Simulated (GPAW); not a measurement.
# Ca2Ge (Fm-3m): G0W0 with GPAW, start to end, part 2 of 2

How does a plane-wave GW calculation on Ca2Ge (Fm-3m) run from the first input to the gap?

GPAW 26.7.0; LDA and many-body steps on it, plane waves. Known limits of the many-body steps: not at the basis limit; no spin-orbit coupling; coarse k mesh.

So far. Step 2 (Ground state): The gap is direct, at (0.500, 0.500, 0.000). Step 3 (Empty states on the mesh, 4×4×4 mesh, 322 bands): On this mesh the gap is 0.548 eV.

### Step 4. Screening and self-energy, 4×4×4 mesh, 145 bands, screening to 78 eV

Now the one-shot GW correction: screening in the RPA, then the self-energy of the levels asked for.

This step: G0W0 on LDA, plane waves, PAW.

Input file run.py:

```python
import json
import numpy as np
from gpaw.mpi import world
from gpaw.response.g0w0 import G0W0

gw = G0W0('full.gpw',
    filename='gw',
    kpts=[0, 5],
    bands=(10, 14),
    ecut=78,
    nbands=145,
    integrate_gamma='WS',
    ppa=True)
gw.calculate()
res = {mode: {k: v for k, v in r.items() if k != 'sigma_eskwn'}
       for mode, r in gw.all_results.items()}

if world.rank == 0:
    with open('result.json', 'w') as f:
        json.dump(res, f, default=lambda x: x.tolist())
```

Run with:

```sh
> mpirun -n 4 gpaw python run.py
```

Numbers of over 12 decimals in the logs are rounded to 6 here.

The log of the run:

```text
Using integrator: PointIntegrator
FrequencyGridDescriptor(from 0.000+0.000j to 0.000+27.211j eV, 2 points)
Nonperiodic BCs:  [False False False]
Using integrator: PointIntegrator
FrequencyGridDescriptor(from 0.000+0.000j to 0.000+27.211j eV, 2 points)
Nonperiodic BCs:  [False False False]
  ___  _ _ _
 |   || | | |
 | | || | | |
 |__ ||_____|
 |___|

BZ k-points: Symmetries present (total): 48

  [... matrices ...]
64 k-points: 4 x 4 x 4 Monkhorst-Pack grid + [1/8,1/8,1/8]
8 k-points in the irreducible part of the Brillouin zone
       k-points in crystal coordinates                weights
   0:     0.00000000    0.00000000    0.00000000          1/64
   1:     0.25000000    0.25000000    0.00000000          6/64
   2:     0.25000000    0.25000000    0.25000000          8/64
   3:     0.50000000    0.25000000   -0.25000000          6/64
   4:     0.50000000    0.25000000    0.25000000         12/64
   5:     0.50000000    0.50000000    0.00000000          3/64
   6:     0.50000000    0.50000000    0.25000000         24/64
   7:     0.50000000    0.50000000    0.50000000          4/64

Distributing spins, k-points and bands (1 x 2 x 4) over 4 processes
Number of blocks: 1

Quasi particle states:
k-points (IBZ indices): [0, 5]
Band range: (10, 14)
  [... matrices ...]
Computational parameters:
Plane wave cut-off: 78 eV
Number of bands: 145
Coulomb cutoff: None
Broadening: 0.1 eV

fxc modes: GW
Kernel: RPA
Using Godby-Needs plasmon-pole approximation:
  Fitting energy: i*E0, E0 = 1.000 Hartree
Summing all q:

Calculating screened Coulomb potential
No Coulomb truncation
FrequencyGridDescriptor(from 0.000+0.000j to 0.000+27.211j eV, 2 points)
Removing empty qpoint cache files...

Calculating chi0 body with:
    Ground state adapter containing:
    Number of spins: 1
    Number of kpoints: 64
    Number of irreducible kpoints: 8
    Number of completely occupied states: 12
    Number of partially occupied states: 12
    Occupied states memory: 2.861023 M / cpu

    Linear response parametrization:
    q_c: [0.0, 0.0, 0.0]
    Number of frequency points: 2
    Planewave cutoff: 78.0
    Number of bands: 145
    Number of planewaves: 137
    Broadening (eta): 1e-06
    comm.size: 4
    kncomm.size: 4
    blockcomm.size: 1

    Memory estimate of potentially large arrays:
        chi0_wGG: 0.572784 M / cpu
Integrating chi0 body.

Symmetries of q_c:
    Direct symmetries (Uq -> q): 48
    Indirect symmetries (TUq -> q): 0
In total 48 allowed symmetries.

  [... matrices ...]
8 groups of equivalent kpoints. 87.5% reduction.

Integral kind: response function
Integrating chi0 head and wings.

Symmetries of q_c:
    Direct symmetries (Uq -> q): 48
    Indirect symmetries (TUq -> q): 0
In total 48 allowed symmetries.

  [... matrices ...]
8 groups of equivalent kpoints. 87.5% reduction.

Integral kind: response function wings

Calculating chi0 body with:
    Ground state adapter containing:
    Number of spins: 1
    Number of kpoints: 64
    Number of irreducible kpoints: 8
    Number of completely occupied states: 12
    Number of partially occupied states: 12
    Occupied states memory: 2.861023 M / cpu

[... the further q-points ...]

Results:
f:      Occupation numbers
eps:     KS-eigenvalues [eV]
vxc:     KS vxc [eV]
exx:     Exact exchange [eV]
sigma:   Self-energies [eV]
dsigma:  Self-energy derivatives
Z:       Renormalization factors
qp:      QP-energies [eV]

k-point 0 (0): (0.000, 0.000, 0.000)                GW
band       f     eps     vxc     exx   sigma  dsigma       Z      qp
                                                                   GW
  10   1.000   3.068 -11.731 -12.432   0.750  -0.325   0.755   3.105
  11   1.000   3.068 -11.731 -12.432   0.750  -0.325   0.755   3.105
  12   0.000   4.619 -10.181  -6.623  -3.213  -0.284   0.779   4.888
  13   0.000   5.273 -12.805  -6.468  -4.796  -0.325   0.755   6.436

k-point 1 (5): (0.500, 0.500, 0.000)                GW
band       f     eps     vxc     exx   sigma  dsigma       Z      qp
                                                                   GW
  10   1.000   3.441 -11.608 -12.846   0.941  -0.319   0.758   3.216
  11   1.000   3.441 -11.608 -12.846   0.941  -0.319   0.758   3.216
  12   0.000   3.990  -8.840  -5.064  -3.425  -0.294   0.773   4.261
  13   0.000   5.095 -11.639  -6.363  -4.284  -0.311   0.763   5.852
```

It took 33 s on 4 MPI ranks of Arm Neoverse V2, shared host; peak memory 1.2 GiB.

This step gave:

```yaml
g0w0_gap_on_the_points_computed: 1.045 eV
least_direct_g0w0_gap_on_the_computed_points: 1.045 eV
z_at_the_valence_top: 0.7581
z_at_the_conduction_bottom: 0.7727
starting_gap_on_the_mesh: 0.5484 eV
k_of_the_valence_top: 0.5, 0.5, 0
k_of_the_conduction_bottom: 0.5, 0.5, 0
```

The gap on the mesh goes from 0.55 eV to 1.04 eV, a correction of +0.50 eV.

Limits: finite bands, cutoff and mesh; no spin-orbit coupling; coarse k mesh. v1 is the top filled band, c1 the lowest empty one. The levels before and after the correction (eV, zero at the valence-band top of each column):

```
           conduction bottom  valence top
Kohn-Sham               0.55         0.00
     G0W0               1.04         0.00
```

```
                       level  energy (eV)
Kohn-Sham  (0.5 0.5 0) v2-v1        0.000
Kohn-Sham     (0.5 0.5 0) c1        0.548
Kohn-Sham     (0.5 0.5 0) c2        1.654
     G0W0  (0.5 0.5 0) v2-v1        0.000
     G0W0     (0.5 0.5 0) c1        1.045
     G0W0     (0.5 0.5 0) c2        2.636
```

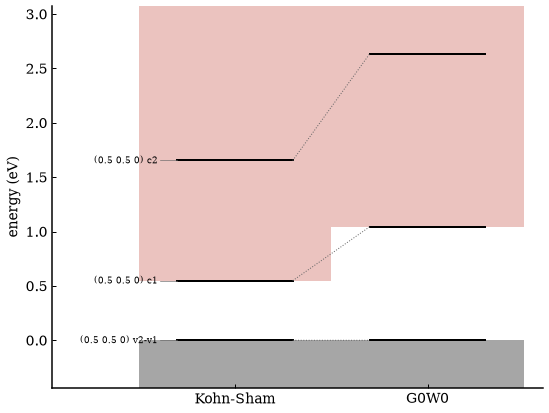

Levels before and after the correction. Shaded: valence and conduction bands.

### Step 5. Where the time went

Times are wall times on 4 MPI ranks of Arm Neoverse V2, shared host, good to a factor of about two.

```
                     step   time  share  memory (GiB)
             ground state  7.5 s   12 %          0.64
 empty states on the mesh   20 s   33 %           1.9
screening and self-energy   33 s   55 %           1.2
```

### Step 6. Summary of results

```yaml
lda_gap: 0.55 eV, direct
g0w0_gap_on_the_mesh: 1.04 eV
gw_settings: 4×4×4 mesh, 145 bands, screening to 78 eV, Godby-Needs plasmon pole
known_limits: not at the basis limit; no spin-orbit coupling; coarse k mesh
```

What this shows: G0W0 moves the gap on the mesh from 0.55 eV to 1.04 eV (+0.50 eV), with Z of 0.76 and 0.77 at the edges. Only 2 of the mesh's irreducible points were corrected, so a valley elsewhere could overtake. The dearest step here is «screening and self-energy». Bands and cutoff are finite, so the gap is not at the basis limit. The miss can reach some tenths of an eV and take either sign; the mesh is an error of its own. These stock PAW sets were not made for GW; the filled d or f shell of Ge lies in the frozen core, which bears on start and correction. In the G0W0 run levels were corrected at 2 k points alone, so a gap called «on the mesh» is the least over those, and an edge elsewhere would be missed. The 4×4×4 mesh is coarse for this cell, which bears on the long-range parts of exchange and screening. The many-body steps are scalar-relativistic: spin-orbit coupling is not in them.

[Paths, hosts, dates, memory and timing lines, banners, echoed tables and standing remarks are left out of the program output.]

[Logs are printed without paths, hosts, clocks, repeated set-up lines and the standing remarks that a program may print on its own settings, such as how far it seeks lower states.]

[Runs of the session that timed out or met a known fault of the program may be left out.]

[Hosts, paths, dates, database ids (printed as entryN), source tags and the programs' standing remarks are cut or masked in the printed files.]
